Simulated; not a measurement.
# ZrGeO3: single-point calculation

The run: single-point calculation of ZrGeO3 (5 atoms in the cell). Method and program: DFT, PBE, plane waves, PAW, no spin polarisation.

The structure was made by swapping elements on the sites of another compound; it need not be a known phase.

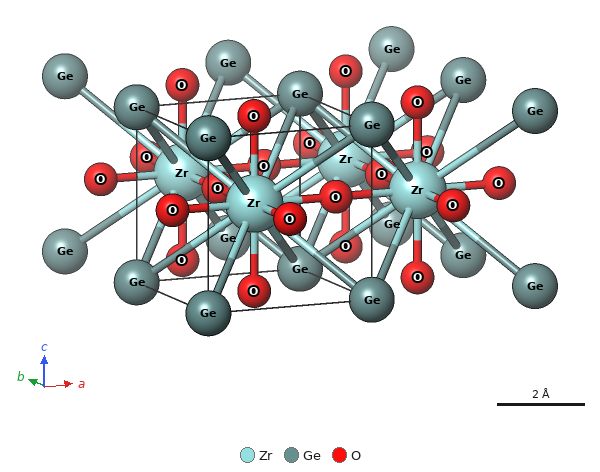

**Figure 1.** The input geometry (ball-and-stick view of the cell of the calculation, repeated 2 × 2 × 1, seen slightly off an axis).

Results in brief:

```csv
quantity,value
outcome,converged
space group (tolerance 0.01 Å),Pm-3m (221)
electrons treated,44
free energy,−10183.8862 eV
Fermi energy,8.525 eV
gap on the k-point mesh,1.37 eV
pressure,−0.07 GPa
largest force (length of the vector),under 0.001 eV/Å
hardware,"1 thread of Arm Neoverse V1, 24 GiB of memory available, shared host"
wall time,3.6 s
peak memory,0.36 GiB
```

Settings chosen away from the usual ones: scf.n_extra_bands set to 1; scf.occupations.width set to 0.005 (from 0.02).

Input:
```yaml
crystal:
  lattice:
    - [4.1308249892, 0.0, 0.0]
    - [0.0, 4.1308249892, 0.0]
    - [0.0, 0.0, 4.1308249892]
  atoms:
    - { symbol: Zr, position: [0.5, 0.5, 0.5] }
    - { symbol: Ge, position: [0.0, 0.0, 0.0] }
    - { symbol: O, position: [0.5, 0.0, 0.5] }
    - { symbol: O, position: [0.5, 0.5, 0.0] }
    - { symbol: O, position: [0.0, 0.5, 0.5] }
basis:
  ecutwfc: 420
kpoints:
  mp_grid: { grid: [8, 8, 8] }
hamiltonian:
  xc: pbe
scf:
  occupations: { method: gaussian, width: 0.005 }
  n_extra_bands: 1
output:
  forces: true
  eigenvalues: true
  stress: true
```

Launched with:
```bash
dft run input.yaml --threads 1 --pin off --max-ram 2560MiB --backend cpu --events-out ev --progress --plain --runs-dir out
```

The program's output:
```
scf.n_extra_bands = 1 over 22 filled bands (N_el = 44.0): the run solves 23 bands
Engine: dft, aarch64-unknown-linux-gnu
Pseudopotentials: kind: paw
Pseudopotential: Zr, paw, valence charge 12, recommended cutoff 420 eV (normal), Zr.paw
Pseudopotential: Ge, paw, valence charge 14, recommended cutoff 420 eV (normal), Ge.paw
Pseudopotential: O, paw, valence charge 6, recommended cutoff 420 eV (normal), O.paw
Functional definition: PBE
  parameter kappa = 0.804
  parameter beta = 0.06672455060314922
  exchange = pbe_x(kappa = kappa, mu = beta*pi^2/3)
  correlation = pbe_c(beta = beta)
Crystal: 5 atoms, lattice volume = 70.487 Å³
Basis set: ecut = 420 eV, 1357 PW (Γ), exchange–correlation on 60×60×60 points (8 copies of the dense FFT grid, shifted against one another)
Bands: 23, of which v1, the nominal top of the filled ones, is band 22 counted from 1 (21 counted from 0)
Symmetry: 48 space group operations
Space group: Pm-3m (ITA 221), of the structure as read, at distance tolerance 4.1e-5 Å
k-points: 35 of 512
Non-local potential: Zr, projectors of the file, l = 0: 3, l = 1: 2, l = 2: 2, l = 3: 2
Non-local potential: Ge, projectors of the file, l = 0: 2, l = 1: 2, l = 2: 3, l = 3: 1
Non-local potential: O, projectors of the file, l = 0: 2, l = 1: 2, l = 2: 1
PAW form: soft (Blöchl's): semilocal exchange-correlation on the pseudo side does not see the compensation charge
PAW one-centre angular grid: Zr, 590 points (default); XC on 64 Gauss nodes
PAW one-centre angular grid: Ge, 590 points (default); XC on 64 Gauss nodes
PAW one-centre angular grid: O, 110 points (default); XC on 64 Gauss nodes
Initial density: superposition of atomic densities (neutral atoms: chi_scale 0, normalization atom), corrected by the library's trained network
Initial wavefunctions: pseudopotential atomic-orbital guess
Functional: x = pbe(κ = 0.804, μ = 0.2195149727645171), c = pbe(β = 0.06672455060314922)
SCF iter   1: F=—  HF=-10183.897874 eV  |F-HF|=—  |Δ(HF+E_count)|=         —  Δρ=5.17e-3  dr2=3.99e-2  ethr=1.77e-3  ⟨swp⟩=4.9  Hψ=3514  notcnv=0
preconditioner: auto → Resta (q_TF=auto, 2.522 Å⁻¹)  ε∞=4.4  [insulator: Δε(μ)=1.538 eV  Ē_g=15.625 eV  σ=0.005 eV  W_gap=1.00  n_scr=18 (ndim 8)  ℏωp=28.7 eV  f_vac=0.000  D(μ)=0.00/eV (n_scr^D=0)  ε∞_Penn≈4.4]
SCF iter   2: F=—  HF=-10183.888748 eV  |F-HF|=—  |Δ(HF+E_count)|=   9.13e-3  Δρ=2.95e-3  dr2=7.46e-3  ethr=9.07e-5  ⟨swp⟩=2.1  Hψ=1339  notcnv=0
SCF iter   3: F=—  HF=-10183.886925 eV  |F-HF|=—  |Δ(HF+E_count)|=   1.82e-3  Δρ=1.16e-3  dr2=2.35e-3  ethr=1.70e-5  ⟨swp⟩=2.0  Hψ=1159  notcnv=0
SCF iter   4: F=—  HF=-10183.886312 eV  |F-HF|=—  |Δ(HF+E_count)|=   6.14e-4  Δρ=2.77e-4  dr2=3.43e-5  ethr=5.33e-6  ⟨swp⟩=2.9  Hψ=1221  notcnv=0
SCF iter   5: F=—  HF=-10183.886215 eV  |F-HF|=—  |Δ(HF+E_count)|=   9.63e-5  Δρ=8.03e-5  dr2=3.51e-6  ethr=7.80e-8  ⟨swp⟩=2.0  Hψ=1563  notcnv=0
SCF iter   6: F=—  HF=-10183.886216 eV  |F-HF|=—  |Δ(HF+E_count)|=   5.40e-7  Δρ=3.31e-5  dr2=5.77e-7  ethr=7.97e-9  ⟨swp⟩=2.0  Hψ=1411  notcnv=0
SCF iter   7: F=-10183.886217 eV  HF=-10183.886217 eV  |F-HF|=1.08e-8  |Δ(HF+E_count)|=   8.04e-7  Δρ=8.47e-6  dr2=5.72e-8  ethr=2.27e-10  ⟨swp⟩=5.1  Hψ=3363  notcnv=0
SCF 1 converged in 7 iterations: F = -10183.886217 eV  dr2 = 5.72e-8
  greatest PAW one-centre occupation: 0.998 electrons in one spin orbital (limit 2), on the Ge atom at site 1 (counted from 0), in its partial waves of l = 2
SCF converged after 7 iterations
Free energy (F): -10183.886217 eV
Harris-Foulkes:  -10183.886217 eV  (|F-HF|=1.08e-8)
Internal energy: -10183.886217 eV  (E = F + TS)
E sigma→0 (E₀):  -10183.886217 eV
Fermi energy:    8.524523 eV
--- Per-component energies (eV) ---
  E_band       = -296.014078
  E_kinetic    = 965.515591
  E_local      = -3917.556570  (includes V_loc(G=0)·N_el)
  E_nonlocal   = 629.711373
  E_hartree    = 1522.839152
  E_xc         = -458.248999
  E_vxc        = -536.923923  (∫ρ·V_xc dr)
  E_paw        = -5437.782051  (= ΣΔE_a)
  E_vpaw       = -482.445088  (= ΣTr[D̂ρ^β])
  E_aug_tail   = 0.007459  (compensation charges beyond the density's cutoff)
  E_ewald      = -3488.372171
  E_smearing   = -0.000000  (= −TS)
  E_closure    = -0.000000  (closes the sum)
  Σ components = -10183.886217   (vs F -10183.886217, Δ=0.00e0)
--- Forces (eV/Å), atoms counted from 1 ---
  atom   1  Zr    -0.00000000    -0.00000000    -0.00000000
  atom   2  Ge    -0.00000000     0.00000000    -0.00000000
  atom   3  O     -0.00000000    -0.00000000     0.00000000
  atom   4  O      0.00000000     0.00000000    -0.00000000
  atom   5  O      0.00000000    -0.00000000    -0.00000000
  max |Σ_I F_I| component: 1.99e-29 eV/Å
--- Stress (GPa, compression-positive) ---
       -0.068997       0.000000       0.000000
       -0.000000      -0.068997      -0.000000
        0.000000       0.000000      -0.068997
  P = ⅓ Tr σ = -0.0690 GPa (-0.690 kbar)
--- Band table (eV; the first three rows and the last of 35) ---
  k-point 0: bands = ["-39.0254", "-17.2733", "-17.2733", "-17.2700", "-17.2700", "-17.2700", "-17.2221", "-17.2221", "-17.2221", "-8.9399", "-8.4255", "-8.4255", "1.2032", "5.3032", "5.3032", "5.3032", "6.8848", "6.8848", "6.8848", "7.4033", "7.4033", "7.4033", "11.6454"]
  k-point 1: bands = ["-39.0248", "-17.2796", "-17.2732", "-17.2727", "-17.2727", "-17.2700", "-17.2622", "-17.2183", "-17.2183", "-8.8744", "-8.4231", "-8.3169", "1.1042", "5.3154", "5.3154", "5.3895", "6.7634", "6.7634", "6.8248", "6.9704", "7.3786", "7.3786", "11.6670"]
  k-point 2: bands = ["-39.0235", "-17.3798", "-17.2780", "-17.2780", "-17.2731", "-17.2700", "-17.2697", "-17.2106", "-17.2106", "-8.7773", "-8.4173", "-7.9794", "0.8859", "5.1290", "5.3347", "5.3347", "6.4996", "6.4996", "6.5911", "6.6861", "7.3622", "7.3622", "10.7043"]
  k-point 34: bands = ["-39.0138", "-17.5148", "-17.5148", "-17.5148", "-17.2689", "-17.2689", "-17.2595", "-17.2595", "-17.2595", "-7.3106", "-7.3106", "-7.3106", "1.3557", "3.3146", "3.3146", "3.3146", "3.8859", "3.8859", "4.3751", "7.8391", "7.8391", "7.8391", "11.8398"]
```

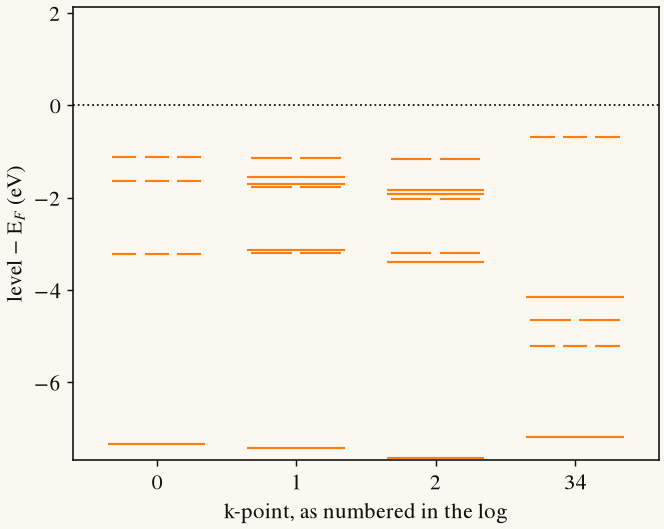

**Figure 2.** Kohn–Sham levels near the Fermi level (dotted) at the few k-points that the log prints; levels within 0.02 eV of each other stand side by side. Among these points the highest filled and lowest empty levels are 2.87 eV apart; the gap on the full mesh, 1.37 eV, has an edge at a point that isn't printed.
